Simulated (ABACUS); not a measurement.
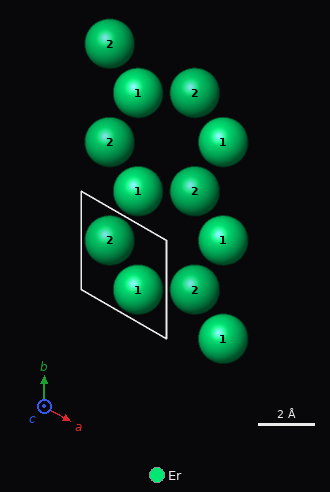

Figure 1. The structure (spheres-only view of the cell of the calculation, repeated 2 × 3 × 1, along the c axis; atoms are numbered from 1 in the order of the input).

## Band-structure run of Er (part 1 of 2)

System: Er (P6₃/mmc, 2 atoms in the cell).
Method: Kohn-Sham DFT of a periodic cell, PW91, PseudoDojo NC SR 0.4.1 PBE standard, lanthanides 3+ (f in core), no spin polarisation (ABACUS 3.10.1).

The structure derives from an entry of the Crystallography Open Database.

Input
```python
"""ABACUS run from a structure file: ASE reads it, the script writes STRU, KPT and INPUT."""
import re
import subprocess
import spglib
from ase import Atoms
from ase.io import read
from ase.units import Bohr

atoms = read("Er.cif")
cell, frac, numbers = spglib.standardize_cell((atoms.cell[:], atoms.get_scaled_positions(), atoms.numbers), to_primitive=True, symprec=1e-4)
atoms = Atoms(numbers=numbers, cell=cell, scaled_positions=frac, pbc=True)  # the primitive cell
atoms = atoms[(-atoms.numbers).argsort(kind="stable")]  # ABACUS lists atoms element by element
pseudo = {'Er': 'Er.upf'}
orbital = {}
magmoms = None
kmesh = [7, 7, 4]
params = {
    'suffix': 'Er',
    'calculation': 'scf',
    'basis_type': 'pw',
    'pseudo_dir': './',
    'symmetry': 1,
    'dft_functional': 'GGA_X_PW91+GGA_C_PW91',
    'ecutwfc': 57,
    'pseudo_rcut': 10,
    'nspin': 1,
    'nbands': 21,
    'ks_solver': 'dav',
    'smearing_method': 'fd',
    'smearing_sigma': 0.00367493,
    'scf_thr': 1e-08,
    'scf_nmax': 100,
    'mixing_type': 'broyden',
    'mixing_beta': 0.7,
    'cal_force': 1,
    'cal_stress': 1,
    'out_chg': 1,
    'out_pot': 2,
    'out_elf': 1,
}

symbols = atoms.get_chemical_symbols()
elements = list(dict.fromkeys(symbols))
lines = ["ATOMIC_SPECIES"] + [f"{e} {atoms.get_masses()[symbols.index(e)]:.4f} {pseudo[e]}" for e in elements]
if orbital:
    lines += ["", "NUMERICAL_ORBITAL"] + [orbital[e] for e in elements]
lines += ["", "LATTICE_CONSTANT", f"{1 / Bohr:.10f}", "", "LATTICE_VECTORS"]
lines += [" ".join(f"{x:.10f}" for x in v) for v in atoms.cell]
lines += ["", "ATOMIC_POSITIONS", "Direct"]
for e in elements:
    lines += ["", e, "0.0", str(symbols.count(e))]
    for i, p in enumerate(atoms.get_scaled_positions(wrap=False)):
        if symbols[i] == e:
            mag = "" if magmoms is None else " mag " + " ".join(str(x) for x in (magmoms[i] if isinstance(magmoms[i], list) else [magmoms[i]]))
            lines.append(" ".join(f"{x:.10f}" for x in p) + " 1 1 1" + mag)
open("STRU", "w").write("\n".join(lines) + "\n")
open("KPT", "w").write("K_POINTS\n0\nGamma\n%d %d %d 0 0 0\n" % tuple(kmesh))
open("INPUT", "w").write("INPUT_PARAMETERS\n" + "".join(f"{k:<20s}{v}\n" for k, v in params.items()))

done = subprocess.run(['mpirun', '-np', '4', 'abacus'])
if done.returncode:
    raise SystemExit(done.returncode)
log = open("OUT.Er/running_scf.log").read()
print("final energy (eV):", re.findall(r"FINAL_ETOT_IS (\S+)", log))
```

File Er.cif
```
data_Er
_cell_length_a 3.55880000
_cell_length_b 3.55880000
_cell_length_c 5.58740000
_cell_angle_alpha 90.00000000
_cell_angle_beta 90.00000000
_cell_angle_gamma 120.00000000
_space_group_name_H-M_alt 'P6_3/mmc'
_space_group_name_Hall '-P 6c 2c'
_space_group_IT_number 194
loop_
_space_group_symop_operation_xyz
'x,y,z'
'-x,-y,-z'
'x-y,x,z+1/2'
'-x+y,-x,-z+1/2'
'-y,x-y,z'
'y,-x+y,-z'
'-x,-y,z+1/2'
'x,y,-z+1/2'
'-x+y,-x,z'
'x-y,x,-z'
'y,-x+y,z+1/2'
'-y,x-y,-z+1/2'
'-y,-x,-z+1/2'
'y,x,z+1/2'
'-x,-x+y,-z'
'x,x-y,z'
'-x+y,y,-z+1/2'
'x-y,-y,z+1/2'
'y,x,-z'
'-y,-x,z'
'x,x-y,-z+1/2'
'-x,-x+y,z+1/2'
'x-y,-y,-z'
'-x+y,y,z'
loop_
_atom_site_label
_atom_site_type_symbol
_atom_site_symmetry_multiplicity
_atom_site_Wyckoff_symbol
_atom_site_fract_x
_atom_site_fract_y
_atom_site_fract_z
_atom_site_occupancy
Er1 Er 2 c 0.6666666667 0.3333333333 0.7500000000 1
```

File INPUT
```
INPUT_PARAMETERS
suffix              Er
calculation         scf
basis_type          pw
pseudo_dir          ./
symmetry            1
dft_functional      GGA_X_PW91+GGA_C_PW91
ecutwfc             57
pseudo_rcut         10
nspin               1
nbands              21
ks_solver           dav
smearing_method     fd
smearing_sigma      0.00367493
scf_thr             1e-08
scf_nmax            100
mixing_type         broyden
mixing_beta         0.7
cal_force           1
cal_stress          1
out_chg             1
out_pot             2
out_elf             1
```

File STRU
```
ATOMIC_SPECIES
Er 167.2590 Er.upf

LATTICE_CONSTANT
1.8897261258

LATTICE_VECTORS
3.5588000000 0.0000000000 0.0000000000
-1.7794000000 3.0820112070 0.0000000000
0.0000000000 0.0000000000 5.5874000000

ATOMIC_POSITIONS
Direct

Er
0.0
2
0.6666666667 0.3333333333 0.7500000000 1 1 1
0.3333333333 0.6666666667 0.2500000000 1 1 1
```

File KPT
```
K_POINTS
0
Gamma
7 7 4 0 0 0
```

Hardware: 4 threads of Intel Xeon @ 2.50GHz (Skylake/Cascade Lake), 16 GiB of memory available, shared host.

Launch command:
```bash
OMP_NUM_THREADS=1 python run_abacus.py > log
```

Log
```
ABACUS v3.10.1

               Atomic-orbital Based Ab-initio Computation at UStc

 ------------------------------------------------------------------------------------

 READING GENERAL INFORMATION
                           global_out_dir = OUT.Er/
                           global_in_card = INPUT
                               pseudo_dir = ./
                              orbital_dir =
                                    DSIZE = 4
                                    GSIZE = 1

 READING UNITCELL INFORMATION
                                    ntype = 1
                  lattice constant (Bohr) = 1.88973
              lattice constant (Angstrom) = 1

 READING ATOM TYPE 1
                               atom label = Er
                      L=0, number of zeta = 1
                      L=1, number of zeta = 1
                      L=2, number of zeta = 1
             number of atom for this type = 2

                        TOTAL ATOM NUMBER = 2
DIRECT COORDINATES
    atom                   x                   y                   z     mag                  vx                  vy                  vz
taud_Er1            0.6666666667        0.3333333333        0.7500000000  0.0000        0.0000000000        0.0000000000        0.0000000000
taud_Er2            0.3333333333        0.6666666667        0.2500000000  0.0000        0.0000000000        0.0000000000        0.0000000000

                          Volume (Bohr^3) = 413.565
                             Volume (A^3) = 61.284

 Lattice vectors: (Cartesian coordinate: in unit of a_0)
              +3.5588                  +0                  +0
              -1.7794            +3.08201                  +0
                   +0                  +0             +5.5874
 Reciprocal vectors: (Cartesian coordinate: in unit of 2 pi/a_0)
            +0.280994           +0.162232                  -0
                   -0           +0.324463                  -0
                   +0                  -0           +0.178974
 The esolver type has been set to : ksdft_pw

                PAO radial cut off (Bohr) = 10

 Read in pseudopotential file is Er.upf
                     pseudopotential type = NC
          exchange-correlation functional = PBE
                 nonlocal core correction = 1
                        valence electrons = 11
                                     lmax = 3
                           number of zeta = 4
                     number of projectors = 7
                           L of projector = 0
                           L of projector = 0
                           L of projector = 1
                           L of projector = 1
                           L of projector = 2
                           L of projector = 2
                           L of projector = 3
 XC functional updated to : GGA_X_PW91+GGA_C_PW91
          exchange-correlation functional = GGA_X_PW91+GGA_C_PW91
     initial pseudo atomic orbital number = 20

 SETUP THE ELECTRONS NUMBER
            electron number of element Er = 11
      total electron number of element Er = 22
            AUTOSET number of electrons:  = 22
                           occupied bands = 11
                                   NBANDS = 21
                                   NLOCAL = 18

 SETUP THE PLANE WAVE BASIS
 energy cutoff for charge/potential (unit:Ry) = 228
            fft grid for charge/potential = [ 36, 36, 54 ]
                        fft grid division = [ 1, 1, 1 ]
        big fft grid for charge/potential = [ 36, 36, 54 ]
                                     nbxx = 18144
                                     nrxx = 18144

 SETUP PLANE WAVES FOR CHARGE/POTENTIAL
                    number of plane waves = 23973
                         number of sticks = 703

 PARALLEL PW FOR CHARGE/POTENTIAL
     PROC   COLUMNS(POT)             PW
        1            176           5996
        2            175           5989
        3            176           5994
        4            176           5994
 --------------- sum -------------------
        4            703          23973
                            number of |g| = 1160
                                  max |g| = 20.6067
                                  min |g| = 0

----------- Double Check Mixing Parameters Begin ------------
mixing_type: broyden
mixing_beta: 0.7
mixing_gg0: 1
mixing_gg0_min: 0.1
mixing_ndim: 8
----------- Double Check Mixing Parameters End ------------

 LATTICE VECTORS: (CARTESIAN COORDINATE: IN UNIT OF A0)
              +3.5588                  +0                  +0
              -1.7794            +3.08201                  +0
                   +0                  +0             +5.5874
                       right hand lattice = 1
                                   NORM_A = 3.5588
                                   NORM_B = 3.5588
                                   NORM_C = 5.5874
                           ALPHA (DEGREE) = 90
                           BETA  (DEGREE) = 90
                           GAMMA (DEGREE) = 120

 The lattice vectors have been changed (STRU_SIMPLE.cif)

(for optimal symmetric configuration:)
                             BRAVAIS TYPE = 4
                     BRAVAIS LATTICE NAME = 04. Hexagonal cell
                                    ibrav = 4
                                    IBRAV = 4
                                  BRAVAIS = HEXAGONAL CELL
                       LATTICE CONSTANT A = 3.5588
                                C/A RATIO = 1.57002
Original cell was already a primitive cell.
                        ROTATION MATRICES = 24
              PURE POINT GROUP OPERATIONS = 12
                   SPACE GROUP OPERATIONS = 24
                                       C2 = 3
                                       C3 = 2
                                       C4 = 0
                                       C6 = 0
                                       S1 = 3
                                       S3 = 0
                                       S4 = 0
                                       S6 = 2
                              POINT GROUP = D_3d
                                       C2 = 7
                                       C3 = 2
                                       C4 = 0
                                       C6 = 2
                                       S1 = 7
                                       S3 = 2
                                       S4 = 0
                                       S6 = 2
               POINT GROUP IN SPACE GROUP = D_6h

 SETUP K-POINTS
                                    nspin = 1
                   Input type of k points = Monkhorst-Pack(Gamma)
                                   nkstot = 196
                       right hand lattice = 1
(for reciprocal lattice: )
                             BRAVAIS TYPE = 4
                     BRAVAIS LATTICE NAME = 04. Hexagonal cell
                                    ibrav = 4
                       right hand lattice = 1
(for k-lattice: )
                             BRAVAIS TYPE = 4
                     BRAVAIS LATTICE NAME = 04. Hexagonal cell
                                    ibrav = 4
                       right hand lattice = 1
                        ROTATION MATRICES = 24
                               nkstot_ibz = 24
K-POINTS REDUCTION ACCORDING TO SYMMETRY
     IBZ    DIRECT_X    DIRECT_Y    DIRECT_Z  WEIGHT  ibz2bz
       1  0.00000000  0.00000000  0.00000000  0.0051       0
       2 -0.14285714  0.14285714  0.00000000  0.0306       1
       3 -0.28571429  0.28571429  0.00000000  0.0306       2
       4 -0.42857143  0.42857143  0.00000000  0.0306       3
       5 -0.14285714  0.28571429  0.00000000  0.0306       8
       6 -0.28571429  0.42857143  0.00000000  0.0612       9
       7  0.42857143  0.42857143  0.00000000  0.0306      10
       8  0.42857143  0.28571429  0.00000000  0.0306      16
       9  0.00000000  0.00000000  0.25000000  0.0102      49
      10 -0.14285714  0.14285714  0.25000000  0.0612      50
      11 -0.28571429  0.28571429  0.25000000  0.0612      51
      12 -0.42857143  0.42857143  0.25000000  0.0612      52
      13 -0.14285714  0.28571429  0.25000000  0.0612      57
      14 -0.28571429  0.42857143  0.25000000  0.1224      58
      15  0.42857143  0.42857143  0.25000000  0.0612      59
      16  0.42857143  0.28571429  0.25000000  0.0612      65
      17  0.00000000  0.00000000  0.50000000  0.0051      98
      18 -0.14285714  0.14285714  0.50000000  0.0306      99
      19 -0.28571429  0.28571429  0.50000000  0.0306     100
      20 -0.42857143  0.42857143  0.50000000  0.0306     101
      21 -0.14285714  0.28571429  0.50000000  0.0306     106
      22 -0.28571429  0.42857143  0.50000000  0.0612     107
      23  0.42857143  0.42857143  0.50000000  0.0306     108
      24  0.42857143  0.28571429  0.50000000  0.0306     114

                               nkstot now = 24
[... K-POINTS DIRECT COORDINATES: 24 rows ...]

           k-point number in this process = 24
       minimum distributed K point number = 24
[... stars of the k points ...]

[... K-POINTS CARTESIAN COORDINATES: 24 rows ...]

[... K-POINTS DIRECT COORDINATES: 24 rows ...]

 SETUP PLANE WAVES FOR WAVE FUNCTIONS
     energy cutoff for wavefunc (unit:Ry) = 57
              fft grid for wave functions = [ 36, 36, 54 ]
                    number of plane waves = 4127
                         number of sticks = 211
```

The PW91 band structure behind this (2 atoms in its input) took 11 s (wall time) on 4 MPI ranks of Intel Xeon Platinum 8259CL (Skylake/Cascade Lake). The machine was shared with other jobs.
